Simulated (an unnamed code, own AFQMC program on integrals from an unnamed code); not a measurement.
# BN+ (doublet): quantum Monte Carlo beside coupled cluster at distance B1–N2 = 1.442 Å, 6-31G

How near does AFQMC come to the top of the ladder for BN+ (doublet)?

The runs use the unnamed code, Gaussian basis, and an in-house AFQMC program on its integrals; all values are calculated; 6-31G, frozen cores.

The runs, in order: Full CI; PBE (unrestricted); r2SCAN (unrestricted); PBE0 (unrestricted); B3LYP (unrestricted); wB97M-V (unrestricted); B2PLYP (unrestricted); CCSD(T) on UHF; CCSDT(Q) on UHF; CCSDTQ on UHF; Phaseless AFQMC, CISD trial on UHF; Phaseless AFQMC, single-determinant trial on UHF; Free-projection AFQMC, single-determinant trial on UHF; CCSD(T) on ROHF; Full CI in the symmetry of the determinant; Full CI; Full CI (quartet); CCSDT(Q) on ROHF; CCSDTQ on ROHF; Phaseless AFQMC, single-determinant trial on ROHF; Free-projection AFQMC, single-determinant trial on ROHF.

12 further runs of the same task are left out: 1 for a known fault of the program, 11 that didn't finish.

## Step 1: The system

The geometry derives from a PBE0/def2-TZVP stationary point (not a proven minimum). One bond is set to the value named and the two fragments are kept rigid.

2 atoms, charge 1, spin multiplicity 2.

Atoms are counted from 1 here; the program's logs count them from 0.

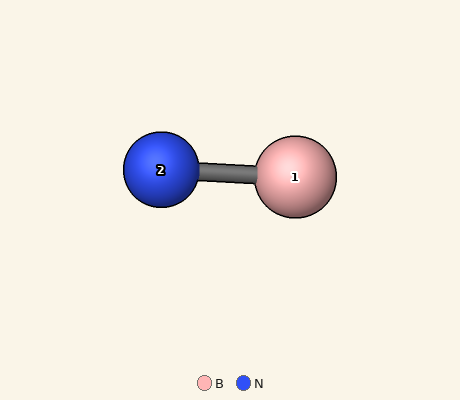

The structure; boron pink, nitrogen blue; atoms are numbered from 1 in the order of the file.

## Step 2: Full CI

in.yaml

```yaml
crystal:
  periodic: [false, false, false]
  atoms:
    - {symbol: B, position_ang: [0.000000, 0.000000, 0.000000]}
    - {symbol: N, position_ang: [0.000000, 0.000000, 1.441900]}
basis:
  gaussian: {orbitals: 6-31G}
total_charge: 1
magnetization: {spin_polarized: false, initial_magnetization: 1}
correlation: {method: fci, electrons: outside_noble_gas}
```

Run with:

```console
$ dft run in.yaml --threads 1 --pin off --events-out ev --progress --plain --max-ram 16896MiB --backend cuda --devices 0, --max-vram 18GiB
```

Log, shortened:

```text
Functional definition: HF
  name "HF"
  cite "Fock, Z. Phys. 61, 126 (1930) doi:10.1007/BF01340294"
  parent pbe
[...]
402 factors; integrals over basis functions are off by at most 1.2e-7 eV
[...]
mean field -2136.49346112 eV, -78.5146865288 hartree, gradient 2.4e-6 eV, S^2 0.750000; 7 other end points of the search recorded, 0 dependent functions left out
[...]
determinant -2136.49346112 eV, -78.5146865288 hartree, with singles and doubles -2139.87296025 eV, -78.6388808310 hartree
determinant -2135.50727351 eV, -78.4784448028 hartree, with singles and doubles -2140.83555962 eV, -78.6742557057 hartree
determinant -2133.79242006 eV, -78.4154251009 hartree, with singles and doubles -2137.10659066 eV, -78.5372186237 hartree
unrestricted determinant -2138.06904257 eV, -78.5725880791 hartree, S^2 2.1010
2 core orbitals not correlated: weight in the atoms' cores, before any rotation towards them, 1.000 or more for the frozen orbitals, at most 0.000 for the correlated occupied ones
reference -2136.49346112 eV, -78.5146865288 hartree; 4, 3 occupied and 12, 13 virtual orbitals, 402 factors
state -2141.38040743 eV, -78.6942784932 hartree
2 core orbitals not correlated: weight in the atoms' cores, before any rotation towards them, 1.000 or more for the frozen orbitals, at most 0.000 for the correlated occupied ones
state -2141.38054905 eV, -78.6942836977 hartree
Total energy: -2141.38054905 eV, -78.6942836977 hartree
```

Run time: 82 s. Hardware: 1 × NVIDIA H100 80GB HBM3 with 1 thread of AMD EPYC 7R13 (Zen 3), shared host; peak host memory 1.5 GiB.

From the report: 254,800 determinants, symmetry B1.

## Step 3: PBE (unrestricted)

in.yaml

```yaml
crystal:
  periodic: [false, false, false]
  atoms:
    - {symbol: B, position_ang: [0.000000, 0.000000, 0.000000]}
    - {symbol: N, position_ang: [0.000000, 0.000000, 1.441900]}
basis:
  gaussian: {orbitals: 6-31G}
total_charge: 1
magnetization: {spin_polarized: true, initial_magnetization: 1}
hamiltonian: {xc: {name: PBE}}
output: {orbitals: {seedname: orbitals}}
```

Run with:

```console
$ dft run in.yaml --threads 1 --pin off --events-out ev --progress --plain --max-ram 5632MiB --backend cpu
```

Log, shortened:

```text
Functional definition: PBE
  name "PBE"
  cite "Perdew, Burke & Ernzerhof, Phys. Rev. Lett. 77, 3865 (1996) doi:10.1103/PhysRevLett.77.3865"
  parent pbe
[...]
258 factors; integrals over basis functions are off by at most 1.2e-4 eV
[...]
mean field -2145.76695453 eV, -78.8554811259 hartree, gradient 6.7e-6 eV, S^2 1.590930; 18 other end points of the search recorded, 0 dependent functions left out
reference -2145.76697063 eV, -78.8554817175 hartree; 6, 5 occupied and 12, 13 virtual orbitals, 258 factors
Total energy: -2145.76697063 eV, -78.8554817175 hartree
```

Run time: 1.5 s. Hardware: 1 thread of AMD EPYC 7R13 (Zen 3), shared host; peak memory 1.5 GiB.

From the report: ⟨S²⟩ of the determinant 1.591 (pure doublet: 0.75). The determinant is far from a pure spin state, so its energy mixes those of several spin states (harmless only where they are near-degenerate, as at dissociation).

## Step 4: r2SCAN (unrestricted)

in.yaml: that of step 3 with these lines changed.

```diff
@@ -9,3 +9,2 @@
 magnetization: {spin_polarized: true, initial_magnetization: 1}
-hamiltonian: {xc: {name: PBE}}
-output: {orbitals: {seedname: orbitals}}
+hamiltonian: {xc: {name: r2SCAN}}
```

Same command.

Log, shortened:

```text
Functional definition: r2SCAN
  name "r2SCAN"
  cite "Furness, Kaplan, Ning, Perdew & Sun, J. Phys. Chem. Lett. 11, 8208 (2020) doi:10.1021/acs.jpclett.0c02405"
  cite "Furness, Kaplan, Ning, Perdew & Sun, J. Phys. Chem. Lett. 11, 9248 (2020) doi:10.1021/acs.jpclett.0c03077"
  parent r2scan
[...]
258 factors; integrals over basis functions are off by at most 1.2e-4 eV
[...]
mean field -2147.36692169 eV, -78.9142788343 hartree, gradient 6.0e-6 eV, S^2 1.756042; 8 other end points of the search recorded, 0 dependent functions left out
reference -2147.36692686 eV, -78.9142790246 hartree; 6, 5 occupied and 12, 13 virtual orbitals, 258 factors
Total energy: -2147.36692686 eV, -78.9142790246 hartree
```

Wall time 2.3 s (1 thread of AMD EPYC 7R13 (Zen 3), shared host); peak memory 1.5 GiB.

From the report: ⟨S²⟩ of the determinant 1.756 (pure doublet: 0.75). The determinant is far from a pure spin state, so its energy mixes those of several spin states (harmless only where they are near-degenerate, as at dissociation).

## Step 5: PBE0 (unrestricted)

in.yaml: that of step 4 with these lines changed.

```diff
@@ -9,2 +9,3 @@
 magnetization: {spin_polarized: true, initial_magnetization: 1}
-hamiltonian: {xc: {name: r2SCAN}}
+hamiltonian: {xc: {name: PBE0}}
+output: {orbitals: {seedname: orbitals}}
```

The command is unchanged.

Log, shortened:

```text
Functional definition: PBE0
  name "PBE0"
  cite "Adamo & Barone, J. Chem. Phys. 110, 6158 (1999) doi:10.1063/1.478522"
  cite "Perdew, Burke & Ernzerhof, Phys. Rev. Lett. 77, 3865 (1996) doi:10.1103/PhysRevLett.77.3865"
  parent pbe
[...]
258 factors; integrals over basis functions are off by at most 1.2e-4 eV
[...]
mean field -2145.92062982 eV, -78.8611285885 hartree, gradient 2.6e-6 eV, S^2 1.754225; 6 other end points of the search recorded, 0 dependent functions left out
reference -2145.92064170 eV, -78.8611290252 hartree; 6, 5 occupied and 12, 13 virtual orbitals, 258 factors
Total energy: -2145.92064170 eV, -78.8611290252 hartree
```

Run time: 0.78 s. Hardware: 1 thread of AMD EPYC 7R13 (Zen 3), shared host; peak memory 1.5 GiB.

From the report: ⟨S²⟩ of the determinant 1.754 (pure doublet: 0.75). The determinant is far from a pure spin state, so its energy mixes those of several spin states (harmless only where they are near-degenerate, as at dissociation).

## Step 6: B3LYP (unrestricted)

in.yaml: that of step 5 with these lines changed.

```diff
@@ -9,3 +9,2 @@
 magnetization: {spin_polarized: true, initial_magnetization: 1}
-hamiltonian: {xc: {name: PBE0}}
-output: {orbitals: {seedname: orbitals}}
+hamiltonian: {xc: {name: B3LYP}}
```

Same command.

Log, shortened:

```text
Functional definition: B3LYP
  name "B3LYP"
  cite "Stephens, Devlin, Chabalowski & Frisch, J. Phys. Chem. 98, 11623 (1994) doi:10.1021/j100096a001"
  cite "Becke, Phys. Rev. A 38, 3098 (1988) doi:10.1103/PhysRevA.38.3098"
  cite "Lee, Yang & Parr, Phys. Rev. B 37, 785 (1988) doi:10.1103/PhysRevB.37.785"
  cite "Vosko, Wilk & Nusair, Can. J. Phys. 58, 1200 (1980) doi:10.1139/p80-159"
[...]
258 factors; integrals over basis functions are off by at most 1.2e-4 eV
[...]
mean field -2148.69841904 eV, -78.9632104597 hartree, gradient 2.1e-6 eV, S^2 1.753585; 6 other end points of the search recorded, 0 dependent functions left out
reference -2148.69854024 eV, -78.9632149138 hartree; 6, 5 occupied and 12, 13 virtual orbitals, 258 factors
Total energy: -2148.69854024 eV, -78.9632149138 hartree
```

Run time: 0.84 s. Hardware: 1 thread of AMD EPYC 7R13 (Zen 3), shared host; peak memory 1.5 GiB.

From the report: ⟨S²⟩ of the determinant 1.754 (pure doublet: 0.75). The determinant is far from a pure spin state, so its energy mixes those of several spin states (harmless only where they are near-degenerate, as at dissociation).

## Step 7: wB97M-V (unrestricted)

in.yaml: that of step 6 with these lines changed.

```diff
@@ -9,2 +9,3 @@
 magnetization: {spin_polarized: true, initial_magnetization: 1}
-hamiltonian: {xc: {name: B3LYP}}
+hamiltonian: {xc: {name: wB97M-V}}
+output: {orbitals: {seedname: orbitals}}
```

Launched as before.

Log, shortened:

```text
Functional definition: wB97M-V
  name "wB97M-V"
  cite "Mardirossian & Head-Gordon, J. Chem. Phys. 144, 214110 (2016) doi:10.1063/1.4952647"
  cite "Becke, J. Chem. Phys. 107, 8554 (1997) doi:10.1063/1.475007"
  cite "Vydrov & Van Voorhis, J. Chem. Phys. 133, 244103 (2010) doi:10.1063/1.3521275"
  # Of w^i u^j: cxij and so on, Table III.
[...]
  gx(w, u) = 1 - cx + cx01*u + cx10*w
[...]
258 factors; integrals over basis functions are off by at most 1.2e-4 eV
78 factors; integrals over basis functions are off by at most 9.7e-6 eV
[...]
mean field -2147.92740847 eV, -78.9348763437 hartree, gradient 3.0e-6 eV, S^2 1.752144; 5 other end points of the search recorded, 0 dependent functions left out
reference -2147.92742669 eV, -78.9348770133 hartree; 6, 5 occupied and 12, 13 virtual orbitals, 258 factors
Total energy: -2147.92742669 eV, -78.9348770133 hartree
```

Wall time 2.7 s (1 thread of AMD EPYC 7R13 (Zen 3), shared host); peak memory 1.5 GiB.

From the report: ⟨S²⟩ of the determinant 1.752 (pure doublet: 0.75). The determinant is far from a pure spin state, so its energy mixes those of several spin states (harmless only where they are near-degenerate, as at dissociation).

## Step 8: B2PLYP (unrestricted)

in.yaml: that of step 7 with these lines changed.

```diff
@@ -9,3 +9,3 @@
 magnetization: {spin_polarized: true, initial_magnetization: 1}
-hamiltonian: {xc: {name: wB97M-V}}
-output: {orbitals: {seedname: orbitals}}
+hamiltonian: {xc: {name: B2PLYP}}
+correlation: {electrons: outside_noble_gas}
```

Same command.

Log, shortened:

```text
Functional definition: B2PLYP
  name "B2PLYP"
  cite "Grimme, J. Chem. Phys. 124, 034108 (2006) doi:10.1063/1.2148954"
  cite "Becke, Phys. Rev. A 38, 3098 (1988) doi:10.1103/PhysRevA.38.3098"
  cite "Lee, Yang & Parr, Phys. Rev. B 37, 785 (1988) doi:10.1103/PhysRevB.37.785"
[...]
258 factors; integrals over basis functions are off by at most 1.2e-4 eV
[...]
mean field -2145.39628962 eV, -78.8418594417 hartree, gradient 2.0e-6 eV, S^2 1.755293; 7 other end points of the search recorded, 0 dependent functions left out
2 core orbitals not correlated: weight in the atoms' cores, before any rotation towards them, 1.000 or more for the frozen orbitals, at most 0.000 for the correlated occupied ones
reference -2145.39636790 eV, -78.8418623184 hartree; 4, 3 occupied and 12, 13 virtual orbitals, 258 factors
second order -2.71731066 eV of doubles, -0.00000000 eV of singles
Total energy: -2146.13004178 eV, -78.8688243361 hartree
```

Run time: 0.87 s. Hardware: 1 thread of AMD EPYC 7R13 (Zen 3), shared host; peak memory 1.5 GiB.

From the report: ⟨S²⟩ of the determinant 1.755 (pure doublet: 0.75). The determinant is far from a pure spin state, so its energy mixes those of several spin states (harmless only where they are near-degenerate, as at dissociation).

## Step 9: CCSD(T) on UHF

in.yaml: that of step 8 with these lines changed.

```diff
@@ -9,3 +9,2 @@
 magnetization: {spin_polarized: true, initial_magnetization: 1}
-hamiltonian: {xc: {name: B2PLYP}}
-correlation: {electrons: outside_noble_gas}
+correlation: {method: ccsd_t, electrons: outside_noble_gas, hamiltonian_folder: ham}
```

Run with:

```console
$ dft run in.yaml --threads 1 --pin off --events-out ev --progress --plain --max-ram 16896MiB --backend cuda --devices 0, --max-vram 18GiB
```

Log, shortened:

```text
Functional definition: HF
  name "HF"
  cite "Fock, Z. Phys. 61, 126 (1930) doi:10.1007/BF01340294"
  parent pbe
[...]
258 factors; integrals over basis functions are off by at most 1.2e-4 eV
[...]
mean field -2138.67353387 eV, -78.5948027247 hartree, gradient 1.1e-6 eV, S^2 1.757356; 19 other end points of the search recorded, 0 dependent functions left out
determinant -2138.67353387 eV, -78.5948027247 hartree, with singles and doubles -2141.17947369 eV, -78.6868943145 hartree
[...]
second order -2.16450437 eV of doubles, -0.00000000 eV of singles
cycle   1  -3.12232288 eV  change   -8.5e-7 eV  update   1.8e-5
cycle   2  -3.12232060 eV  change    2.3e-6 eV  update   7.0e-6
perturbative correction -0.37296058 eV, -0.0137060485 hartree
WARN: in the space of 8 natural orbitals, full CI finds another state of this spin 0.321 eV below this run's state, or below the method's energy where it doesn't find this run's state
WARN: the results are in doubt because among natural orbitals full CI differs from the method by +0.737 eV
Total energy: -2141.52762305 eV, -78.6996885676 hartree
In doubt: among natural orbitals full CI differs from the method by +0.737 eV
```

Run time: 69 s. Hardware: 1 × NVIDIA H100 80GB HBM3 with 1 thread of AMD EPYC 7R13 (Zen 3), shared host; peak host memory 1.5 GiB.

From the report: ⟨S²⟩ of the determinant 1.753 (pure doublet: 0.75); correlation -3.4953 eV; T1 0.035; largest double amplitude 0.34. The determinant is far from a pure spin state, so its energy mixes those of several spin states (harmless only where they are near-degenerate, as at dissociation). The program marks this result as in doubt; its last lines say why.

This run also writes the integrals to the folder ham.

## Step 10: CCSDT(Q) on UHF

in.yaml: that of step 9 with these lines changed.

```diff
@@ -9,2 +9,2 @@
 magnetization: {spin_polarized: true, initial_magnetization: 1}
-correlation: {method: ccsd_t, electrons: outside_noble_gas, hamiltonian_folder: ham}
+correlation: {method: ccsdt_q, electrons: outside_noble_gas}
```

Same command.

Log, shortened:

```text
Functional definition: HF
  name "HF"
  cite "Fock, Z. Phys. 61, 126 (1930) doi:10.1007/BF01340294"
  parent pbe
[...]
402 factors; integrals over basis functions are off by at most 1.2e-7 eV
[...]
mean field -2138.67357113 eV, -78.5948040940 hartree, gradient 1.1e-6 eV, S^2 1.757356; 19 other end points of the search recorded, 0 dependent functions left out
determinant -2138.67357113 eV, -78.5948040940 hartree, with singles and doubles -2141.17952088 eV, -78.6868960487 hartree
[...]
second order -2.16451891 eV of doubles, -0.00000000 eV of singles
cycle   1  -2.46142132 eV  change   -3.0e-1 eV  update   8.2e-2
[...]
cycle  10  -3.84486047 eV  change    3.2e-8 eV  update   1.7e-7
perturbative correction -0.09014568 eV, -0.0033127928 hartree
WARN: in the space of 8 natural orbitals, full CI finds another state of this spin 0.409 eV below this run's state, or below the method's energy where it doesn't find this run's state
WARN: the results are in doubt because among natural orbitals full CI differs from the method by +1.022 eV
Total energy: -2141.96739100 eV, -78.7158497417 hartree
In doubt: among natural orbitals full CI differs from the method by +1.022 eV
```

It took 66 s on 1 × NVIDIA H100 80GB HBM3 with 1 thread of AMD EPYC 7R13 (Zen 3), shared host; peak host memory 1.5 GiB.

From the report: ⟨S²⟩ of the determinant 1.753 (pure doublet: 0.75); correlation -3.9350 eV; T1 0.048; largest double amplitude 0.80. The determinant is far from a pure spin state, so its energy mixes those of several spin states (harmless only where they are near-degenerate, as at dissociation). Mind the lines of doubt at the end of the log.

## Step 11: CCSDTQ on UHF

in.yaml: that of step 10 with these lines changed.

```diff
@@ -9,2 +9,2 @@
 magnetization: {spin_polarized: true, initial_magnetization: 1}
-correlation: {method: ccsdt_q, electrons: outside_noble_gas}
+correlation: {method: ccsdtq, electrons: outside_noble_gas}
```

Same command.

Log, shortened:

```text
Functional definition: HF
  name "HF"
  cite "Fock, Z. Phys. 61, 126 (1930) doi:10.1007/BF01340294"
  parent pbe
[...]
402 factors; integrals over basis functions are off by at most 1.2e-7 eV
[...]
mean field -2138.67357113 eV, -78.5948040940 hartree, gradient 1.1e-6 eV, S^2 1.757356; 19 other end points of the search recorded, 0 dependent functions left out
determinant -2138.67357113 eV, -78.5948040940 hartree, with singles and doubles -2141.17952088 eV, -78.6868960487 hartree
[...]
second order -2.16451891 eV of doubles, -0.00000000 eV of singles
cycle   1  -2.46142196 eV  change   -3.0e-1 eV  update   8.2e-2
[...]
cycle  47  -3.88612139 eV  change    8.9e-8 eV  update   1.9e-7
WARN: in the space of 8 natural orbitals, full CI finds another state of this spin 0.409 eV below this run's state, or below the method's energy where it doesn't find this run's state
WARN: the results are in doubt because among natural orbitals full CI differs from the method by +1.010 eV
Total energy: -2141.91850624 eV, -78.7140532598 hartree
In doubt: among natural orbitals full CI differs from the method by +1.010 eV
```

It took 88 s on 1 × NVIDIA H100 80GB HBM3 with 1 thread of AMD EPYC 7R13 (Zen 3), shared host; peak host memory 1.5 GiB.

From the report: ⟨S²⟩ of the determinant 1.753 (pure doublet: 0.75); correlation -3.8861 eV; T1 0.049; largest double amplitude 0.80. The determinant is far from a pure spin state, so its energy mixes those of several spin states (harmless only where they are near-degenerate, as at dissociation). The program marks this result as in doubt; its last lines say why.

## Step 12: Phaseless AFQMC, CISD trial on UHF

It reads the integrals that the CCSD(T) run on this determinant wrote.

Run with:

```console
$ afqmc ham --method phaseless --trial cisd --walkers 4000 --populations 20 --least-time 60 --time-step 0.005 --steps-per-block 50 --equilibration-blocks 28 --max-blocks 4000 --target-error 0.00016 --factor-cut 1e-05 --start spin_pure --seed 2266 --release-times 0.24,0.51,0.99,1.62,2.4 --release-step 0.03 --release-every 3 --taylor-order 6
```

Log:

```text
orbitals 16  electrons 4 3  factors 93 of 258
reference energy -78.57123935 Eh
CCSD correlation -0.11474336 Eh in 22 cycles, weight of the determinant in the CISD state 0.7136
energy of the start -78.707157 Eh
 block  time / (1/Eh)  mean weight  energy / Eh
     1     0.250  0.9996  -78.689093
     2     0.500  0.9997  -78.680298
     3     0.750  0.9998  -78.676284
     4     1.000  0.9998  -78.674285
     5     1.250  0.9999  -78.672105
     6     1.500  1.0001  -78.671508
     7     1.750  0.9998  -78.671702
     8     2.000  0.9999  -78.671271
     9     2.250  1.0000  -78.671141
    10     2.500  0.9999  -78.670438
    13     3.250  1.0002  -78.670086
    19     4.750  0.9999  -78.668910
    25     6.250  0.9998  -78.670939
    31     7.750  1.0000  -78.668972
    37     9.250  1.0000  -78.670090
    43    10.750  1.0001  -78.669535
    49    12.250  1.0004  -78.668694
    55    13.750  0.9998  -78.667593
    61    15.250  1.0002  -78.668006
    67    16.750  0.9999  -78.667694
    73    18.250  0.9995  -78.667416
    79    19.750  0.9996  -78.663424
    85    21.250  1.0006  -78.667314
    91    22.750  1.0003  -78.667240
    97    24.250  0.9999  -78.668793
   103    25.750  1.0003  -78.668385
   109    27.250  1.0001  -78.668220
   115    28.750  1.0000  -78.667011
   121    30.250  0.9999  -78.668065
   127    31.750  1.0000  -78.666273
   133    33.250  1.0001  -78.667426
   139    34.750  0.9998  -78.666236
   145    36.250  1.0002  -78.667832
   151    37.750  1.0002  -78.667158
   157    39.250  1.0000  -78.665998
   163    40.750  1.0004  -78.665466
   169    42.250  1.0001  -78.667022
   175    43.750  1.0002  -78.666975
   181    45.250  1.0006  -78.667376
   187    46.750  0.9995  -78.666831
   193    48.250  1.0001  -78.667525
   199    49.750  0.9997  -78.667528
   205    51.250  0.9997  -78.668429
   211    52.750  1.0000  -78.669663
   217    54.250  1.0002  -78.667930
   223    55.750  1.0001  -78.667166
   229    57.250  0.9997  -78.667084
   235    58.750  1.0003  -78.667490
   241    60.250  1.0000  -78.668550
   247    61.750  1.0001  -78.663569
   253    63.250  1.0001  -78.666330
   259    64.750  0.9998  -78.667294
   265    66.250  1.0001  -78.667776
   271    67.750  1.0002  -78.667057
error from the spread of 20 populations
released: time / (1/Eh)  energy / Eh  error  mean overlap
  0.24  -78.668137  0.000561  1.0005
  0.51  -78.667170  0.000152  0.9995
  0.99  -78.666983  0.000130  0.9993
  1.62  -78.666862  0.000275  0.9957
  2.40  -78.667485  0.000275  0.9970
energy -78.667561 +/- 0.000157 Eh
```

Energy -2140.6534 ± 0.0043 eV. Caveats: constraint bias not in the error; large difference; lower state.

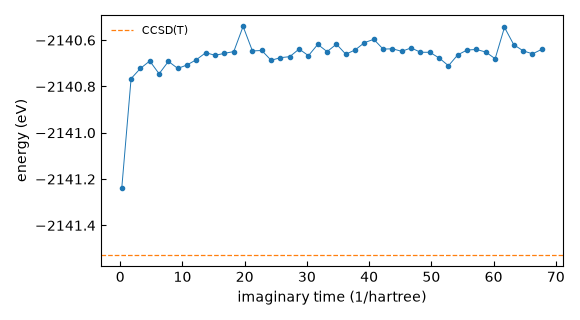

Block energies along the walk.

[end of part 1 of 2]
